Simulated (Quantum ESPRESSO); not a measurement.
# BN: deformation potentials from strained cells

What does a small strain do to the gap and valleys of BN? The cell was relaxed beforehand at this level; its volume lies 7.6 % under that of the starting entry.

Program: Quantum ESPRESSO 7.5. Level of theory: DFT LDA, scalar-relativistic, plane waves, GBRV ultrasoft pseudopotentials. Results are calculated unless marked as measured.

## Step 1: Set-up

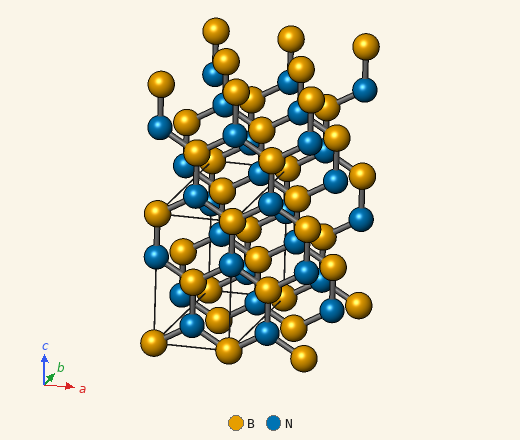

The starting structure, seen slightly off an axis (boron orange, nitrogen blue). 2×1×2 cells are drawn. This picture shows the conventional cell, with its axes. Some periodic images of atoms are drawn too.

## Step 2: Ground state

The self-consistent density of the unstrained cell, on which its band runs build.

File scf.in:

```
&control
   calculation = 'scf'
   prefix = 'x'
   outdir = './tmp'
   pseudo_dir = './pseudo'
   tprnfor = .true.
   tstress = .true.
/
&system
   ibrav = 0
   nat = 2
   ntyp = 2
   ecutwfc = 45.0
   ecutrho = 270.0
   occupations = 'fixed'
   nbnd = 6
/
&electrons
   conv_thr = 1.0d-12
   mixing_beta = 0.7
   electron_maxstep = 100
/
ATOMIC_SPECIES
 B      10.8100  B.upf
 N      14.0070  N.upf
CELL_PARAMETERS angstrom
     0.000000000    3.257937798    2.155669083
     1.246631953    0.000000000    2.155669083
     1.246631953    3.257937798    0.000000000
ATOMIC_POSITIONS crystal
 B      0.000133308   0.000133308   0.999866692
 N      0.666566692   0.666566692   0.333433308
K_POINTS automatic
 10 10 10 0 0 0
```

Launch:

```sh
$ OMP_NUM_THREADS=1 mpirun -n 4 pw.x -nk 4 -in scf.in > scf.out
```

The log of the run:

```text
Program PWSCF v.7.5

     This program is part of the open-source Quantum ESPRESSO suite
     for quantum simulation of materials; please cite
         "P. Giannozzi et al., J. Phys.:Condens. Matter 21 395502 (2009);
         "P. Giannozzi et al., J. Phys.:Condens. Matter 29 465901 (2017);
         "P. Giannozzi et al., J. Chem. Phys. 152 154105 (2020);
     in publications or presentations arising from this work. More details at

     Message from routine setup:
[...]
Total force =     0.000002     Total SCF correction =     0.000000

     Computing stress (Cartesian axis) and pressure

          total   stress  (Ry/bohr**3)                   (kbar)     P=        0.78
   0.00000436  -0.00000000  -0.00000000            0.64       -0.00       -0.00
   0.00000000   0.00000700  -0.00000000            0.00        1.03       -0.00
  -0.00000000   0.00000000   0.00000452           -0.00        0.00        0.66

     Writing all to output data dir ./tmp/x.save/ :
     XML data file, charge density, pseudopotentials, collected wavefunctions

   JOB DONE.
[key lines of the parts left out:]
!    total energy              =     -26.73386607 Ry
convergence has been achieved in  13 iterations
```

It took 5.2 s on 4 MPI ranks of Intel Xeon Platinum 8488C (Sapphire Rapids), shared host; peak memory 0.08 GiB; 20 s of CPU time.

Numbers from this step:

```
free energy                  : -363.7328 eV
energy per atom              : -181.8664 eV
volume per atom              : 8.755 Å³
pressure                     : 0.07767 GPa
gap on the ground-state mesh : 3.326 eV
```

At this level the gap is 3.33 eV on the k-mesh of the self-consistent run, which can miss the band edges.

## Step 3: Effective masses

The curvature is taken from levels at small steps around each extremum, in 13 directions and at two step lengths.

File bands.in:

```
&control
  verbosity = 'high'
   calculation = 'bands'
   prefix = 'x'
   outdir = './tmp'
   pseudo_dir = './pseudo'
/
&system
  nbnd = 12
   ibrav = 0
   nat = 2
   ntyp = 2
   ecutwfc = 45.0
   ecutrho = 270.0
   occupations = 'fixed'
/
&electrons
  diago_full_acc = .true.
  diago_thr_init = 1.0d-9
   conv_thr = 1.0d-12
   mixing_beta = 0.7
   electron_maxstep = 100
/
ATOMIC_SPECIES
 B      10.8100  B.upf
 N      14.0070  N.upf
CELL_PARAMETERS angstrom
     0.000000000    3.257937798    2.155669083
     1.246631953    0.000000000    2.155669083
     1.246631953    3.257937798    0.000000000
ATOMIC_POSITIONS crystal
 B      0.000133308   0.000133308   0.999866692
 N      0.666566692   0.666566692   0.333433308
K_POINTS crystal
 159
   0.000000000 -0.500000000 -0.500000000 1
   0.000000000 -0.492063694 -0.492063694 1
   0.020740676 -0.500000000 -0.479259324 1
   0.013723416 -0.486276584 -0.500000000 1
   0.014665873 -0.494388185 -0.479722312 1
  -0.014665873 -0.494388185 -0.509054057 1
   0.009703920 -0.484684264 -0.494388185 1
  -0.009703920 -0.504092105 -0.494388185 1
      [... 151 more points cut here ...]
```

Launch:

```sh
$ OMP_NUM_THREADS=1 mpirun -n 4 pw.x -nk 4 -in bands.in > bands.out
```

The log of the run:

```text
[banner, memory and clock lines left out]
Program PWSCF v.7.5

     Atomic positions and unit cell read from directory:
     ./tmp/x.save/

     Message from routine setup:
     using ibrav=0 with symmetry is DISCOURAGED, use correct ibrav instead

     G-vector sticks info

     bravais-lattice index     =            0
     lattice parameter (alat)  =       7.3823  a.u.
     unit-cell volume          =     118.1652 (a.u.)^3
     number of atoms/cell      =            2
     number of atomic types    =            2
     number of electrons       =         8.00
[...]
25.5498  26.4982  30.8301  31.2919

          k =-1.5668 0.0249-0.0000 (   614 PWs)   bands (ev):

    -9.5054  -3.9837   0.5389   3.1233   8.2652  14.8183  19.5787  23.9717
    25.6054  26.5079  30.8189  31.1846

          k =-1.5668 0.0000 0.0249 (   614 PWs)   bands (ev):

    -9.5158  -3.9649   0.5425   3.0954   8.2858  14.8197  19.5863  24.0304
    25.5598  26.4804  30.8174  31.2882

     [... levels at further points cut ...]
          k = 0.9836 0.0490-0.0261 (   600 PWs)   bands (ev):

    -9.0415  -3.3361  -2.0909   4.6120   9.0746  16.6523  17.6791  21.3461
    22.8499  25.9885  26.5607  32.5383

     XML data file, pseudopotentials, collected wavefunctions
```

The job ended after 4.3 s (4 MPI ranks; peak memory 0.09 GiB).

Numbers from this step:

- gap: 3.221 eV
- least direct gap at the extrema: 4.998 eV

Principal masses from central differences at 0.008 and 0.03 1/Å; none where several bands meet, where no mass tensor could be fitted or where the gap at the point is too small for a parabola; 0.04 and 0.08 1/Å away from Γ, extrapolated to zero step, since the plane-wave count jumps with k; further search points (duplicates, points on the flank of a listed extremum, points without a mass tensor) are left out. Band extrema:

```csv
band,point,k1,k2,k3,valleys in the zone,degeneracy,E - E_VBM (eV),direct gap there (eV),m1 (m_e),m2 (m_e),m3 (m_e),DOS mass of one valley (m_e),conductivity mass (m_e),non-parabolicity (1/eV)
conduction,T,0,-0.5,-0.5,1,1,3.221,5.139,0.21,0.739,2.28,0.708,0.458,-
valence,"(0.5,0.37,-0.13)",0.4994,0.3657,-0.1349,2,1,0,4.998,0.649,0.786,1.83,0.977,0.893,-
```

The refined gap is 3.221 eV, 104 meV under the value on the ground-state mesh, which misses an extremum.

## Step 4: Ground state of the strained cell: uniform, +1 %

Uniform scaling of the cell gives the volume potentials and the stiffness against it.

The cell differs from the one that the last finished run ended in (a 3.907 → 3.946 Å, b 2.490 → 2.515 Å, c 3.488 → 3.523 Å).

File relax.in:

```
&control
   calculation = 'relax'
   prefix = 'x'
   outdir = './tmp'
   pseudo_dir = './pseudo'
   tprnfor = .true.
   tstress = .true.
   forc_conv_thr = 1.5d-04
   etot_conv_thr = 1.0d-06
   nstep = 40
/
&system
   ibrav = 0
   nat = 2
   ntyp = 2
   ecutwfc = 45.0
   ecutrho = 270.0
   occupations = 'fixed'
   nbnd = 6
/
&electrons
   conv_thr = 1.0d-10
   mixing_beta = 0.7
   electron_maxstep = 100
/
&ions
/
ATOMIC_SPECIES
 B      10.8100  B.upf
 N      14.0070  N.upf
CELL_PARAMETERS angstrom
     0.000000000    3.290517176    2.177225774
     1.259098273    0.000000000    2.177225774
     1.259098273    3.290517176    0.000000000
ATOMIC_POSITIONS crystal
 B      0.000133308   0.000133308   0.999866692
 N      0.666566692   0.666566692   0.333433308
K_POINTS automatic
 8 8 8 0 0 0
```

Launch:

```sh
$ OMP_NUM_THREADS=1 mpirun -n 4 pw.x -nk 4 -in relax.in > relax.out
```

The log of the run:

```text
[banner, memory and clock lines left out]
Program PWSCF v.7.5

     Message from routine setup:
     using ibrav=0 with symmetry is DISCOURAGED, use correct ibrav instead

     G-vector sticks info

     bravais-lattice index     =            0
     lattice parameter (alat)  =       7.4561  a.u.
     unit-cell volume          =     121.7458 (a.u.)^3
     number of atoms/cell      =            2
     number of atomic types    =            2
     number of electrons       =         8.00
[...]
Energy error            =      4.0E-09 Ry
     Gradient error          =      4.4E-05 Ry/Bohr

     bfgs converged in   1 scf cycles and   0 bfgs steps
     (criteria: energy <  1.0E-06 Ry, force <  1.5E-04 Ry/Bohr)

     End of BFGS Geometry Optimization

     Final energy             =     -26.7330082122 Ry
Begin final coordinates

ATOMIC_POSITIONS (crystal)
B                0.0001333080        0.0001333080        0.9998666920
N                0.6665666920        0.6665666920        0.3334333080
End final coordinates

     XML data file, charge density, pseudopotentials, collected wavefunctions
[key lines of the parts left out:]
!    total energy              =     -26.73300821 Ry
convergence has been achieved in  10 iterations
```

It took 3.3 s on 4 MPI ranks; peak memory 0.13 GiB.

No atom moved by 0.005 Å in the relaxation.

A gap read on the k-mesh alone can miss the band edges.

## Step 5: Strained cell: uniform, +1 %

The levels at the band extrema in this cell.

File bands.in:

```
&control
  verbosity = 'high'
   calculation = 'bands'
   prefix = 'x'
   outdir = './tmp'
   pseudo_dir = './pseudo'
/
&system
  nbnd = 10
   ibrav = 0
   nat = 2
   ntyp = 2
   ecutwfc = 45.0
   ecutrho = 270.0
   occupations = 'fixed'
/
&electrons
  diago_full_acc = .true.
  diago_thr_init = 1.0d-9
   conv_thr = 1.0d-10
   mixing_beta = 0.7
   electron_maxstep = 100
/
ATOMIC_SPECIES
 B      10.8100  B.upf
 N      14.0070  N.upf
CELL_PARAMETERS angstrom
     0.000000000    3.290517176    2.177225774
     1.259098273    0.000000000    2.177225774
     1.259098273    3.290517176    0.000000000
ATOMIC_POSITIONS crystal
 B      0.000133308   0.000133308   0.999866692
 N      0.666566692   0.666566692   0.333433308
K_POINTS crystal
 3
   0.000000000  0.500000000  0.500000000 1
  -0.499363929  0.365718334 -0.133640868 1
  -0.499363929 -0.365723061  0.134917737 1
```

Launch:

```sh
$ OMP_NUM_THREADS=1 mpirun -n 4 pw.x -nk 4 -in bands.in > bands.out
```

The log of the run:

```text
[banner, memory and clock lines left out]
Program PWSCF v.7.5

     Atomic positions and unit cell read from directory:
     ./tmp/x.save/

     Message from routine setup:
     using ibrav=0 with symmetry is DISCOURAGED, use correct ibrav instead

     Message from routine divide_et_impera:
     suboptimal parallelization: some nodes have no k-points

     G-vector sticks info

     bravais-lattice index     =            0
     lattice parameter (alat)  =       7.4561  a.u.
     unit-cell volume          =     121.7458 (a.u.)^3
     number of atoms/cell      =            2
[...]
Computing kpt #:     1  of     1 on this pool

     ethr =  1.00E-09,  avg # of iterations = 20.7

     End of band structure calculation

          k = 1.5668 0.0000 0.0000 (   626 PWs)   bands (ev):

    -9.7056  -4.1551   0.3026   2.8931   7.9618  14.2221  19.0485  23.2721
    24.8954  25.6543

          k = 1.1461-0.5988-0.0000 (   618 PWs)   bands (ev):

    -9.3504  -3.6873  -2.1813   4.7386   9.6530  16.5585  17.8943  18.4729
    21.0236  23.9576

          k = 0.4208 0.0008-0.9061 (   618 PWs)   bands (ev):

    -9.3504  -3.6873  -2.1813   4.7386   9.6530  16.5585  17.8943  18.4729
    21.0236  23.9576

     XML data file, pseudopotentials, collected wavefunctions
```

Wall time 1.7 s (4 MPI ranks); peak memory 0.13 GiB; 6 s of CPU time.

From the highest filled level of the list; bands 1 to 4 are filled. Levels at the listed points:

```csv
k1,k2,k3,band 2 (eV),band 3 (eV),band 4 (eV),band 5 (eV),band 6 (eV),band 7 (eV)
0,0.5,0.5,-8.894,-4.436,-1.845,3.223,9.483,14.31
-0.4994,0.3657,-0.1336,-8.426,-6.92,0,4.914,11.82,13.16
-0.4994,-0.3657,0.1349,-8.426,-6.92,0,4.914,11.82,13.16
```

## Step 6: Ground state of the strained cell: uniform, -1 %

The opposite sign, so that central differences cancel the even orders.

The cell differs from the one that the last finished run ended in (a 3.946 → 3.867 Å, b 2.515 → 2.465 Å, c 3.523 → 3.453 Å).

Edit relax.in of step 4 so:

```diff
@@ -31,5 +31,5 @@
 CELL_PARAMETERS angstrom
-     0.000000000    3.290517176    2.177225774
-     1.259098273    0.000000000    2.177225774
-     1.259098273    3.290517176    0.000000000
+     0.000000000    3.225358420    2.134112392
+     1.234165633    0.000000000    2.134112392
+     1.234165633    3.225358420    0.000000000
 ATOMIC_POSITIONS crystal
```

Launch:

```sh
$ OMP_NUM_THREADS=1 mpirun -n 4 pw.x -nk 4 -in relax.in > relax.out
```

The log of the run:

```text
[banner, memory and clock lines left out]
Program PWSCF v.7.5

     Message from routine setup:
     using ibrav=0 with symmetry is DISCOURAGED, use correct ibrav instead

     G-vector sticks info

     bravais-lattice index     =            0
     lattice parameter (alat)  =       7.3085  a.u.
     unit-cell volume          =     114.6556 (a.u.)^3
     number of atoms/cell      =            2
     number of atomic types    =            2
     number of electrons       =         8.00
[...]
Energy error            =      5.6E-09 Ry
     Gradient error          =      5.3E-05 Ry/Bohr

     bfgs converged in   1 scf cycles and   0 bfgs steps
     (criteria: energy <  1.0E-06 Ry, force <  1.5E-04 Ry/Bohr)

     End of BFGS Geometry Optimization

     Final energy             =     -26.7328664880 Ry
Begin final coordinates

ATOMIC_POSITIONS (crystal)
B                0.0001333080        0.0001333080        0.9998666920
N                0.6665666920        0.6665666920        0.3334333080
End final coordinates

     XML data file, charge density, pseudopotentials, collected wavefunctions
[key lines of the parts left out:]
!    total energy              =     -26.73286649 Ry
convergence has been achieved in   9 iterations
```

Run time: 2.7 s. Hardware: 4 MPI ranks; peak memory 0.13 GiB; 10 s of CPU time.

No atom moved by 0.005 Å in the relaxation.

## Step 7: Strained cell: uniform, -1 %

Edit bands.in of step 5 so:

```diff
@@ -27,5 +27,5 @@
 CELL_PARAMETERS angstrom
-     0.000000000    3.290517176    2.177225774
-     1.259098273    0.000000000    2.177225774
-     1.259098273    3.290517176    0.000000000
+     0.000000000    3.225358420    2.134112392
+     1.234165633    0.000000000    2.134112392
+     1.234165633    3.225358420    0.000000000
 ATOMIC_POSITIONS crystal
```

Launch:

```sh
$ OMP_NUM_THREADS=1 mpirun -n 4 pw.x -nk 4 -in bands.in > bands.out
```

The log of the run:

```text
[banner, memory and clock lines left out]
Program PWSCF v.7.5

     Atomic positions and unit cell read from directory:
     ./tmp/x.save/

     Message from routine setup:
     using ibrav=0 with symmetry is DISCOURAGED, use correct ibrav instead

     Message from routine divide_et_impera:
     suboptimal parallelization: some nodes have no k-points

     G-vector sticks info

     bravais-lattice index     =            0
     lattice parameter (alat)  =       7.3085  a.u.
     unit-cell volume          =     114.6556 (a.u.)^3
     number of atoms/cell      =            2
[...]
Computing kpt #:     1  of     1 on this pool

     ethr =  1.00E-09,  avg # of iterations = 22.0

     End of band structure calculation

          k = 1.5668 0.0000 0.0000 (   600 PWs)   bands (ev):

    -9.2950  -3.8008   0.7844   3.3506   8.5601  15.4313  20.1458  24.8404
    26.2402  27.3883

          k = 1.1461-0.5988-0.0000 (   602 PWs)   bands (ev):

    -8.9150  -3.4103  -1.7134   5.3436  10.4261  17.5832  18.8804  19.3339
    22.3720  25.6792

          k = 0.4208 0.0008-0.9061 (   602 PWs)   bands (ev):

    -8.9150  -3.4103  -1.7134   5.3436  10.4261  17.5832  18.8804  19.3339
    22.3720  25.6792

     XML data file, pseudopotentials, collected wavefunctions
```

Run time: 1.7 s. Hardware: 4 MPI ranks; peak memory 0.13 GiB.

From the highest filled level of the list; bands 1 to 4 are filled. Levels at the listed points:

```csv
k1,k2,k3,band 2 (eV),band 3 (eV),band 4 (eV),band 5 (eV),band 6 (eV),band 7 (eV)
0,0.5,0.5,-9.145,-4.559,-1.993,3.216,10.09,14.8
-0.4994,0.3657,-0.1336,-8.754,-7.057,0,5.082,12.24,13.54
-0.4994,-0.3657,0.1349,-8.754,-7.057,0,5.082,12.24,13.54
```

## Step 8: Ground state of the strained cell: along x, +1 %

A stretch along x gives the potentials and stresses for that axis.

The cell differs from the one that the last finished run ended in (a 3.867 → 3.907 Å, b 2.465 → 2.496 Å, c 3.453 → 3.493 Å).

Edit relax.in of step 6 so:

```diff
@@ -31,5 +31,5 @@
 CELL_PARAMETERS angstrom
-     0.000000000    3.225358420    2.134112392
-     1.234165633    0.000000000    2.134112392
-     1.234165633    3.225358420    0.000000000
+     0.000000000    3.257937798    2.155669083
+     1.259098273    0.000000000    2.155669083
+     1.259098273    3.257937798    0.000000000
 ATOMIC_POSITIONS crystal
```

Launch:

```sh
$ OMP_NUM_THREADS=1 mpirun -n 4 pw.x -nk 4 -in relax.in > relax.out
```

The log of the run:

```text
[banner, memory and clock lines left out]
Program PWSCF v.7.5

     Message from routine setup:
     using ibrav=0 with symmetry is DISCOURAGED, use correct ibrav instead

     G-vector sticks info

     bravais-lattice index     =            0
     lattice parameter (alat)  =       7.3823  a.u.
     unit-cell volume          =     119.3469 (a.u.)^3
     number of atoms/cell      =            2
     number of atomic types    =            2
     number of electrons       =         8.00
[...]
Gradient error          =      1.3E-05 Ry/Bohr

     bfgs converged in   4 scf cycles and   3 bfgs steps
     (criteria: energy <  1.0E-06 Ry, force <  1.5E-04 Ry/Bohr)

     End of BFGS Geometry Optimization

     Final energy             =     -26.7335155709 Ry

     File ./tmp/x.bfgs deleted, as requested
Begin final coordinates

ATOMIC_POSITIONS (crystal)
B                0.0004868066        0.0004868066        0.9995131934
N                0.6662131934        0.6662131934        0.3337868066
End final coordinates

     XML data file, charge density, pseudopotentials, collected wavefunctions
[key lines of the parts left out:]
!    total energy              =     -26.73351557 Ry
convergence has been achieved in   3 iterations
```

It took 5.3 s on 4 MPI ranks; peak memory 0.13 GiB.

No atom moved by 0.005 Å in the relaxation.

## Step 9: Strained cell: along x, +1 %

Edit bands.in of step 7 so:

```diff
@@ -27,8 +27,8 @@
 CELL_PARAMETERS angstrom
-     0.000000000    3.225358420    2.134112392
-     1.234165633    0.000000000    2.134112392
-     1.234165633    3.225358420    0.000000000
+     0.000000000    3.257937798    2.155669083
+     1.259098273    0.000000000    2.155669083
+     1.259098273    3.257937798    0.000000000
 ATOMIC_POSITIONS crystal
- B      0.000133308   0.000133308   0.999866692
- N      0.666566692   0.666566692   0.333433308
+ B      0.000486807   0.000486807   0.999513193
+ N      0.666213193   0.666213193   0.333786807
 K_POINTS crystal
```

Launch:

```sh
$ OMP_NUM_THREADS=1 mpirun -n 4 pw.x -nk 4 -in bands.in > bands.out
```

The log of the run:

```text
[banner, memory and clock lines left out]
Program PWSCF v.7.5

     Atomic positions and unit cell read from directory:
     ./tmp/x.save/

     Message from routine setup:
     using ibrav=0 with symmetry is DISCOURAGED, use correct ibrav instead

     Message from routine divide_et_impera:
     suboptimal parallelization: some nodes have no k-points

     G-vector sticks info

     bravais-lattice index     =            0
     lattice parameter (alat)  =       7.3823  a.u.
     unit-cell volume          =     119.3469 (a.u.)^3
     number of atoms/cell      =            2
[...]
Computing kpt #:     1  of     1 on this pool

     ethr =  1.00E-09,  avg # of iterations = 21.3

     End of band structure calculation

          k = 1.5513 0.0000 0.0000 (   618 PWs)   bands (ev):

    -9.5004  -3.9798   0.3571   3.0944   8.1965  14.3530  19.3627  23.8739
    25.4454  26.1958

          k = 1.1347-0.5988-0.0000 (   610 PWs)   bands (ev):

    -9.1739  -3.5522  -2.0529   4.9544   9.8960  16.9113  18.1926  18.7576
    21.2900  24.5786

          k = 0.4166 0.0008-0.9061 (   610 PWs)   bands (ev):

    -9.1739  -3.5522  -2.0529   4.9544   9.8960  16.9113  18.1926  18.7576
    21.2900  24.5786

     XML data file, pseudopotentials, collected wavefunctions
```

Wall time 1.7 s (4 MPI ranks); peak memory 0.13 GiB; 6 s of CPU time.

From the highest filled level of the list; bands 1 to 4 are filled. Levels at the listed points:

```csv
k1,k2,k3,band 2 (eV),band 3 (eV),band 4 (eV),band 5 (eV),band 6 (eV),band 7 (eV)
0,0.5,0.5,-8.934,-4.597,-1.86,3.242,9.399,14.41
-0.4994,0.3657,-0.1336,-8.507,-7.007,0,4.942,11.96,13.24
-0.4994,-0.3657,0.1349,-8.507,-7.007,0,4.942,11.96,13.24
```

[end of part 1 of 3]

[Launcher and loader lines and one remark on files are left out of these logs.]

[Logs are printed without paths, hosts, clocks, repeated set-up lines and the standing remarks that a program may print on its own settings, such as how far it seeks lower states.]

[Hosts, paths, dates, database ids (printed as entryN), source tags and the programs' standing remarks are cut or masked in the printed files.]
